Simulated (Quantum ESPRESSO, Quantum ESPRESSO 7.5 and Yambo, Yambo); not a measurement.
# CdS (Greenockite): G0W0 with Yambo, start to end

Aim: the G0W0 gap of CdS (Greenockite) on PBE, step by step.

Calculated with Quantum ESPRESSO 7.5 and Yambo 5.3.0; PBE and many-body steps on it, plane waves.

**Experimental background.**

- Gap 2.44 eV: direct optical gap from Tauc plot of (alpha h nu)^2; UV-Vis diffuse reflectance, Tauc plot; powder (hydrothermally grown snowflake-like CdS powder, without cocatalyst) (“Electric double layer-mediated polarization field for optimizing photogenerated carrier dynamics and thermodynamics”, 2023, pmc:10275871).

- Gap 2.5809 ± 0.0002 eV: A gap, Gamma7c-Gamma9v, natural isotopic composition; exciton reflectance; bulk crystal (natural CdS) (quoted in “Isotope dependence of band-gap energy”, 2008, arxiv:0807.2152).

- Gap 2.5963 ± 0.0002 eV: B gap, Gamma7c-Gamma7v, natural isotopic composition; exciton reflectance; bulk crystal (natural CdS) (quoted in “Isotope dependence of band-gap energy”, 2008, arxiv:0807.2152).

## 1. Starting point

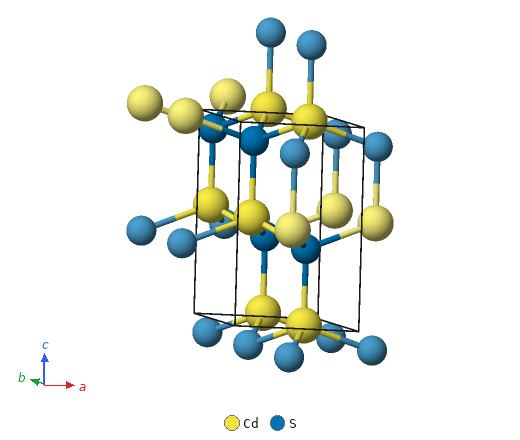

The starting structure, seen slightly off an axis (cadmium yellow, sulfur blue). 1×2×1 cells are drawn. Some periodic images of atoms are drawn too.

The cell and positions come from the Crystallography Open Database and are kept as given unless a step says otherwise.

## 2. Ground state

This step: Quantum ESPRESSO 7.5; DFT, PBE, plane waves, norm-conserving pseudopotentials.

The ground-state density comes first.

The input, pw.in:

```
&control
  calculation = 'scf'
  prefix = 'x'
  outdir = 'o'
  pseudo_dir = 'pseudo'
/
&system
  ibrav = 0
  nat = 4
  ntyp = 2
  ecutwfc = 94.0
  nbnd = 32
  force_symmorphic = .true.
/
&electrons
  conv_thr = 1e-10
  electron_maxstep = 80
  mixing_beta = 0.5
/
ATOMIC_SPECIES
  Cd 112.41 Cd.upf
  S 32.06 S.upf
CELL_PARAMETERS angstrom
  4.1370000000 -0.0000000000 0.0000000000
  -2.0685000000 3.5827470955 0.0000000000
  0.0000000000 0.0000000000 6.7144000000
ATOMIC_POSITIONS crystal
  Cd 0.6666666667 0.3333333333 0.0000000000
  Cd 0.3333333333 0.6666666667 0.5000000000
  S 0.6666666667 0.3333333333 0.3750000000
  S 0.3333333333 0.6666666667 0.8750000000
K_POINTS automatic
  6 6 4 0 0 0
```

Command:

```
$ OMP_NUM_THREADS=1 mpirun -n 8 pw.x -nk 8 -in pw.in > pw.out
```

What it wrote:

```text
Program PWSCF v.7.5 starts

     This program is part of the open-source Quantum ESPRESSO suite
     for quantum simulation of materials; please cite
         "P. Giannozzi et al., J. Phys.:Condens. Matter 21 395502 (2009);
         "P. Giannozzi et al., J. Phys.:Condens. Matter 29 465901 (2017);
         "P. Giannozzi et al., J. Chem. Phys. 152 154105 (2020);
     in publications or presentations arising from this work. More details at
     Message from routine setup:
     using ibrav=0 with symmetry is DISCOURAGED, use correct ibrav instead

     G-vector sticks info

     bravais-lattice index     =            0
     lattice parameter (alat)  =       7.8178  a.u.
     unit-cell volume          =     671.5920 (a.u.)^3
     number of atoms/cell      =            4
     number of atomic types    =            2
     number of electrons       =        52.00
     number of Kohn-Sham states=           32
     kinetic-energy cutoff     =      94.0000  Ry
     charge density cutoff     =     376.0000  Ry
     scf convergence threshold =      1.0E-10
     mixing beta               =       0.5000
     number of iterations used =            8  plain     mixing
     Exchange-correlation= PBE
                           (   1   4   3   4   0   0   0)

     celldm(1)=   7.817797  celldm(2)=   0.000000  celldm(3)=   0.000000
     celldm(4)=   0.000000  celldm(5)=   0.000000  celldm(6)=   0.000000

     crystal axes: (cart. coord. in units of alat)
               a(1) = (   1.000000  -0.000000   0.000000 )
               a(2) = (  -0.500000   0.866025   0.000000 )
               a(3) = (   0.000000   0.000000   1.623012 )

     reciprocal axes: (cart. coord. in units 2 pi/alat)
               b(1) = (  1.000000  0.577350 -0.000000 )
               b(2) = (  0.000000  1.154701 -0.000000 )
               b(3) = ( -0.000000 -0.000000  0.616138 )
     Pseudo is Norm-conserving + core correction, Zval = 20.0
     Generated using ONCVPSP code by D. R. Hamann
     Using radial grid of 1368 points,  6 beta functions with:
     Pseudo is Norm-conserving + core correction, Zval =  6.0
     Generated using ONCVPSP code by D. R. Hamann
     Using radial grid of 1146 points,  6 beta functions with:
     Cd               20.00   112.41000     Cd( 1.00)
     S                 6.00    32.06000     S ( 1.00)

      6 Sym. Ops. (no inversion) found

   Cartesian axes

     site n.     atom                  positions (alat units)
         1        Cd     tau(   1) = (   0.5000000   0.2886751   0.0000000  )
         2        Cd     tau(   2) = (  -0.0000000   0.5773503   0.8115059  )
         3        S      tau(   3) = (   0.5000000   0.2886751   0.6086294  )
         4        S      tau(   4) = (  -0.0000000   0.5773503   1.4201354  )

     number of k points=    24
                       cart. coord. in units 2pi/alat
        k(    1) = (   0.0000000   0.0000000   0.0000000), wk =   0.0138889
        k(    2) = (   0.0000000   0.0000000   0.1540346), wk =   0.0277778
        k(    3) = (   0.0000000   0.0000000  -0.3080692), wk =   0.0138889
        k(    4) = (   0.0000000   0.1924501   0.0000000), wk =   0.0833333
        k(    5) = (   0.0000000   0.1924501   0.1540346), wk =   0.0833333
        k(    6) = (   0.0000000   0.1924501  -0.3080692), wk =   0.0833333
        k(    7) = (   0.0000000   0.3849002   0.0000000), wk =   0.0833333
        k(    8) = (   0.0000000   0.3849002   0.1540346), wk =   0.0833333
        k(    9) = (   0.0000000   0.3849002  -0.3080692), wk =   0.0833333
        k(   10) = (   0.0000000  -0.5773503   0.0000000), wk =   0.0416667
     [... 12 further rows ...]
        k(   23) = (   0.0000000  -0.3849002   0.1540346), wk =   0.0833333
        k(   24) = (  -0.1666667  -0.4811252   0.1540346), wk =   0.1666667

     Dense  grid:    82519 G-vectors     FFT dimensions: (  50,  50,  80)

     Initial potential from superposition of free atoms

     starting charge      51.9994, renormalised to      52.0000
     Starting wfcs are   28 randomized atomic wfcs +    4 random wfcs

     per-process dynamical memory:    69.1 Mb

     Self-consistent Calculation

     iteration #  1     ecut=    94.00 Ry     beta= 0.50

     Threshold (ethr) on eigenvalues was too large:
     Diagonalizing with lowered threshold

     total energy              =    -745.60171768 Ry
     estimated scf accuracy    <       0.24754499 Ry

     iteration #  2     ecut=    94.00 Ry     beta= 0.50

     total energy              =    -745.66523893 Ry
     estimated scf accuracy    <       0.02233529 Ry

     iteration #  3     ecut=    94.00 Ry     beta= 0.50

     total energy              =    -745.66853675 Ry
     estimated scf accuracy    <       0.00230240 Ry

     iteration #  4     ecut=    94.00 Ry     beta= 0.50

     total energy              =    -745.66868124 Ry
     estimated scf accuracy    <       0.00011106 Ry

     iteration #  5     ecut=    94.00 Ry     beta= 0.50

     total energy              =    -745.66869384 Ry
     estimated scf accuracy    <       0.00000444 Ry

     iteration #  6     ecut=    94.00 Ry     beta= 0.50

     total energy              =    -745.66869502 Ry
     estimated scf accuracy    <       0.00000055 Ry

     iteration #  7     ecut=    94.00 Ry     beta= 0.50

     total energy              =    -745.66869510 Ry
     estimated scf accuracy    <       0.00000006 Ry

     iteration #  8     ecut=    94.00 Ry     beta= 0.50

     total energy              =    -745.66869512 Ry
     estimated scf accuracy    <       0.00000006 Ry

     iteration #  9     ecut=    94.00 Ry     beta= 0.50

     total energy              =    -745.66869513 Ry
     estimated scf accuracy    <          1.4E-10 Ry

     iteration # 10     ecut=    94.00 Ry     beta= 0.50

     total energy              =    -745.66869513 Ry
     estimated scf accuracy    <          2.6E-10 Ry

     iteration # 11     ecut=    94.00 Ry     beta= 0.50

     total energy              =    -745.66869513 Ry
     estimated scf accuracy    <          1.0E-10 Ry

     iteration # 12     ecut=    94.00 Ry     beta= 0.50

     End of self-consistent calculation

          k = 0.0000 0.0000 0.0000 ( 10251 PWs)   bands (ev):

   -94.4090 -94.4089 -55.4734 -55.4734 -55.4732 -55.4732 -55.4732 -55.4726
    -5.4127  -4.9769  -0.7634  -0.7406  -0.7406  -0.6528  -0.6528  -0.3321
    -0.3321  -0.2402  -0.2402   0.1021   2.5541   6.1680   6.1680   6.8934
     6.9368   6.9368   8.1553   9.7404  13.3999  13.3999  13.7307  14.5084

          k = 0.0000 0.0000 0.1540 ( 10281 PWs)   bands (ev):

   -94.4090 -94.4089 -55.4734 -55.4734 -55.4732 -55.4732 -55.4732 -55.4727
    -5.3474  -5.0382  -0.7313  -0.7313  -0.7175  -0.6693  -0.6693  -0.3157
    -0.3157  -0.2506  -0.2506  -0.1730   3.1745   5.8990   6.2741   6.2741
     6.8170   6.8170   9.0411   9.8150  13.2483  13.4694  13.4694  14.0380

          k = 0.0000 0.0000-0.3081 ( 10360 PWs)   bands (ev):

   -94.4090 -94.4090 -55.4734 -55.4734 -55.4734 -55.4734 -55.4729 -55.4729
    -5.1908  -5.1908  -0.7038  -0.7038  -0.7038  -0.7038  -0.5359  -0.5359
    -0.2802  -0.2802  -0.2802  -0.2802   4.4695   4.4695   6.5387   6.5387
     6.5387   6.5387   9.7996   9.7996  13.1264  13.1265  13.7494  13.7494

          k = 0.0000 0.1925 0.0000 ( 10299 PWs)   bands (ev):

     [... further k-points ...]

     highest occupied, lowest unoccupied level (ev):     6.9368    8.1553

!    total energy              =    -745.66869513 Ry
     estimated scf accuracy    <          4.7E-12 Ry

     The total energy is the sum of the following terms:
     one-electron contribution =    -500.43563064 Ry
     hartree contribution      =     261.33160663 Ry
     xc contribution           =    -109.69435103 Ry
     ewald contribution        =    -396.87032009 Ry

     convergence has been achieved in  12 iterations

     XML data file, charge density, pseudopotentials, collected wavefunctions

=------------------------------------------------------------------------------=
   JOB DONE.
=------------------------------------------------------------------------------=
```

Run time: 37 s. Hardware: 8 MPI ranks of Arm Neoverse V1, shared host; peak memory 0.99 GiB; 4.4 min of CPU time.

This step gave:

```yaml
total_energy: -10145.3394 eV
gap: 1.219 eV
k_of_the_valence_top: 0, 0, 0
k_of_the_conduction_bottom: 0, 0, 0
least_direct_gap: 1.219 eV
```

The gap is direct, at Γ.

## 3. Bands along the symmetry lines

Levels along a band path, at the cheap level, show where the edges lie and whether the meshes to come will hold them.

The input, pw.in:

```
&control
  calculation = 'bands'
  prefix = 'x'
  outdir = 'o'
  pseudo_dir = 'pseudo'
/
&system
  ibrav = 0
  nat = 4
  ntyp = 2
  ecutwfc = 94.0
  nbnd = 32
  force_symmorphic = .true.
/
&electrons
  conv_thr = 1e-9
  electron_maxstep = 80
  diago_full_acc = .true.
  diago_thr_init = 5e-6
/
ATOMIC_SPECIES
  Cd 112.41 Cd.upf
  S 32.06 S.upf
CELL_PARAMETERS angstrom
  4.1370000000 -0.0000000000 0.0000000000
  -2.0685000000 3.5827470955 0.0000000000
  0.0000000000 0.0000000000 6.7144000000
ATOMIC_POSITIONS crystal
  Cd 0.6666666667 0.3333333333 0.0000000000
  Cd 0.3333333333 0.6666666667 0.5000000000
  S 0.6666666667 0.3333333333 0.3750000000
  S 0.3333333333 0.6666666667 0.8750000000
K_POINTS crystal
  75
  0.00000000 0.00000000 0.00000000 1
  0.06250000 0.00000000 0.00000000 1
  0.12500000 0.00000000 0.00000000 1
  0.18750000 0.00000000 0.00000000 1
  0.25000000 0.00000000 0.00000000 1
  0.31250000 0.00000000 0.00000000 1
  0.37500000 0.00000000 0.00000000 1
  0.43750000 0.00000000 0.00000000 1
  0.50000000 0.00000000 0.00000000 1
  0.47916667 0.04166667 0.00000000 1
  0.45833333 0.08333333 0.00000000 1
  0.43750000 0.12500000 0.00000000 1
  0.41666666 0.16666666 0.00000000 1
  0.39583333 0.20833333 0.00000000 1
  0.37500000 0.25000000 0.00000000 1
  0.35416666 0.29166666 0.00000000 1
  0.33333333 0.33333333 0.00000000 1
  0.29166666 0.29166666 0.00000000 1
  0.25000000 0.25000000 0.00000000 1
  0.20833333 0.20833333 0.00000000 1
  0.16666666 0.16666666 0.00000000 1
  0.12500000 0.12500000 0.00000000 1
  0.08333333 0.08333333 0.00000000 1
  0.04166667 0.04166667 0.00000000 1
  0.00000000 0.00000000 0.00000000 1
  0.00000000 0.00000000 0.06250000 1
  0.00000000 0.00000000 0.12500000 1
  0.00000000 0.00000000 0.18750000 1
  0.00000000 0.00000000 0.25000000 1
  0.00000000 0.00000000 0.31250000 1
  0.00000000 0.00000000 0.37500000 1
  0.00000000 0.00000000 0.43750000 1
  0.00000000 0.00000000 0.50000000 1
  0.06250000 0.00000000 0.50000000 1
  0.12500000 0.00000000 0.50000000 1
  0.18750000 0.00000000 0.50000000 1
  0.25000000 0.00000000 0.50000000 1
  0.31250000 0.00000000 0.50000000 1
  0.37500000 0.00000000 0.50000000 1
  0.43750000 0.00000000 0.50000000 1
  0.50000000 0.00000000 0.50000000 1
  0.47916667 0.04166667 0.50000000 1
  0.45833333 0.08333333 0.50000000 1
  0.43750000 0.12500000 0.50000000 1
  0.41666666 0.16666666 0.50000000 1
  0.39583333 0.20833333 0.50000000 1
  0.37500000 0.25000000 0.50000000 1
  0.35416666 0.29166666 0.50000000 1
  0.33333333 0.33333333 0.50000000 1
  0.29166666 0.29166666 0.50000000 1
  0.25000000 0.25000000 0.50000000 1
  0.20833333 0.20833333 0.50000000 1
  0.16666666 0.16666666 0.50000000 1
  0.12500000 0.12500000 0.50000000 1
  0.08333333 0.08333333 0.50000000 1
  0.04166667 0.04166667 0.50000000 1
  0.00000000 0.00000000 0.50000000 1
  0.50000000 0.00000000 0.50000000 1
  0.50000000 0.00000000 0.43750000 1
  0.50000000 0.00000000 0.37500000 1
  0.50000000 0.00000000 0.31250000 1
  0.50000000 0.00000000 0.25000000 1
  0.50000000 0.00000000 0.18750000 1
  0.50000000 0.00000000 0.12500000 1
  0.50000000 0.00000000 0.06250000 1
  0.50000000 0.00000000 0.00000000 1
  0.33333333 0.33333333 0.50000000 1
  0.33333333 0.33333333 0.43750000 1
  0.33333333 0.33333333 0.37500000 1
  0.33333333 0.33333333 0.31250000 1
  0.33333333 0.33333333 0.25000000 1
  0.33333333 0.33333333 0.18750000 1
  0.33333333 0.33333333 0.12500000 1
  0.33333333 0.33333333 0.06250000 1
  0.33333333 0.33333333 0.00000000 1
```

What it wrote:

```text
[banner, memory and clock lines left out]
Program PWSCF v.7.5 starts

     Atomic positions and unit cell read from directory:
     o/x.save/

     Message from routine setup:
     using ibrav=0 with symmetry is DISCOURAGED, use correct ibrav instead

     G-vector sticks info

     bravais-lattice index     =            0
     lattice parameter (alat)  =       7.8178  a.u.
     unit-cell volume          =     671.5920 (a.u.)^3
     number of atoms/cell      =            4
     number of atomic types    =            2
     number of electrons       =        52.00
     number of Kohn-Sham states=           32
     kinetic-energy cutoff     =      94.0000  Ry
     charge density cutoff     =     376.0000  Ry
     Exchange-correlation= PBE
                           (   1   4   3   4   0   0   0)

     celldm(1)=   7.817797  celldm(2)=   0.000000  celldm(3)=   0.000000
     celldm(4)=   0.000000  celldm(5)=   0.000000  celldm(6)=   0.000000

     crystal axes: (cart. coord. in units of alat)
               a(1) = (   1.000000  -0.000000   0.000000 )
               a(2) = (  -0.500000   0.866025   0.000000 )
               a(3) = (   0.000000   0.000000   1.623012 )

     reciprocal axes: (cart. coord. in units 2 pi/alat)
               b(1) = (  1.000000  0.577350 -0.000000 )
               b(2) = (  0.000000  1.154701 -0.000000 )
               b(3) = ( -0.000000 -0.000000  0.616138 )
     Pseudo is Norm-conserving + core correction, Zval = 20.0
     Generated using ONCVPSP code by D. R. Hamann
     Using radial grid of 1368 points,  6 beta functions with:
     Pseudo is Norm-conserving + core correction, Zval =  6.0
     Generated using ONCVPSP code by D. R. Hamann
     Using radial grid of 1146 points,  6 beta functions with:
     Cd               20.00   112.41000     Cd( 1.00)
     S                 6.00    32.06000     S ( 1.00)

      6 Sym. Ops. (no inversion) found

   Cartesian axes

     site n.     atom                  positions (alat units)
         1        Cd     tau(   1) = (   0.5000000   0.2886751   0.0000000  )
         2        Cd     tau(   2) = (  -0.0000000   0.5773503   0.8115059  )
         3        S      tau(   3) = (   0.5000000   0.2886751   0.6086294  )
         4        S      tau(   4) = (  -0.0000000   0.5773503   1.4201354  )

     number of k points=    75
                       cart. coord. in units 2pi/alat
        k(    1) = (   0.0000000   0.0000000   0.0000000), wk =   0.0266667
        k(    2) = (   0.0625000   0.0360844   0.0000000), wk =   0.0266667
        k(    3) = (   0.1250000   0.0721688   0.0000000), wk =   0.0266667
[...]
[... 63 further rows ...]
        k(   74) = (   0.3333333   0.5773503   0.0385087), wk =   0.0266667
        k(   75) = (   0.3333333   0.5773503   0.0000000), wk =   0.0266667

     Dense  grid:    82519 G-vectors     FFT dimensions: (  50,  50,  80)

     The potential is recalculated from file :
     o/x.save/charge-density

     Starting wfcs are   28 randomized atomic wfcs +    4 random wfcs

     Band Structure Calculation

     End of band structure calculation

          k = 0.0000 0.0000 0.0000 ( 10251 PWs)   bands (ev):

   -94.4090 -94.4090 -55.4734 -55.4734 -55.4733 -55.4733 -55.4732 -55.4726
    -5.4127  -4.9769  -0.7634  -0.7406  -0.7406  -0.6528  -0.6528  -0.3321
    -0.3321  -0.2403  -0.2403   0.1021   2.5541   6.1680   6.1680   6.8934
[...]
k = 0.0625 0.0361 0.0000 ( 10277 PWs)   bands (ev):

[...]
k = 0.1250 0.0722 0.0000 ( 10279 PWs)   bands (ev):

[...]
k = 0.3333 0.5774 0.0385 ( 10365 PWs)   bands (ev):

[...]
k = 0.3333 0.5774 0.0000 ( 10374 PWs)   bands (ev):

[...]
-0.3134  -0.2552   0.2380   0.2380   3.2662   3.2662   3.8492   5.0814
     5.0814   5.3223  11.5747  12.0445  12.0445  14.0947  14.3653  14.3653

     XML data file, pseudopotentials, collected wavefunctions
```

Wall time 30 s (8 MPI ranks); peak memory 0.8 GiB.

Numbers from this step:

```yaml
gap: 1.219 eV
k_of_the_valence_top: 0, 0, 0
k_of_the_conduction_bottom: 0, 0, 0
least_direct_gap: 1.219 eV
```

The gap is 1.219 eV, as in the run before at this level.

Electronic bands along the path, in eV, zero at the top of the highest filled band:

```csv
point,band 23,band 24,band 25,band 26,band 27,band 28,band 29,band 30
Γ,-0.77,-0.04,0.00,0.00,1.22,2.80,6.46,6.46
M,-2.65,-1.88,-1.30,-0.74,3.73,3.89,5.11,6.41
K,-3.09,-1.86,-1.86,-1.61,4.64,5.11,5.11,7.16
Γ,-0.77,-0.04,0.00,0.00,1.22,2.80,6.46,6.46
A,-0.40,-0.40,-0.40,-0.40,2.86,2.86,6.19,6.19
L,-1.34,-1.34,-1.33,-1.33,3.49,3.49,5.39,5.39
H,-2.41,-2.41,-1.12,-1.12,4.41,4.41,6.10,6.10
A,-0.40,-0.40,-0.40,-0.40,2.86,2.86,6.19,6.19
jump to L,-1.34,-1.34,-1.33,-1.33,3.49,3.49,5.39,5.39
M,-2.65,-1.88,-1.30,-0.74,3.73,3.89,5.11,6.41
jump to H,-2.41,-2.41,-1.12,-1.12,4.41,4.41,6.10,6.10
K,-3.09,-1.86,-1.86,-1.61,4.64,5.11,5.11,7.16
```

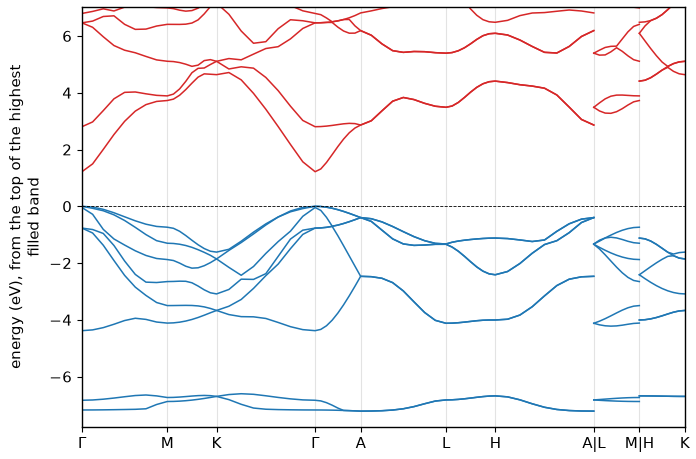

Electronic bands along the path; lines of filled and empty bands in two colours.

(Continued in part 2 of 3.)

[Paths, hosts, dates, memory and timing lines, banners, echoed tables and standing remarks are left out of the program output.]

[Logs are printed without paths, hosts, clocks, repeated set-up lines and the standing remarks that a program may print on its own settings, such as how far it seeks lower states.]

[Runs of the session that timed out or met a known fault of the program may be left out.]

[Hosts, paths, dates, database ids (printed as entryN), source tags and the programs' standing remarks are cut or masked in the printed files.]
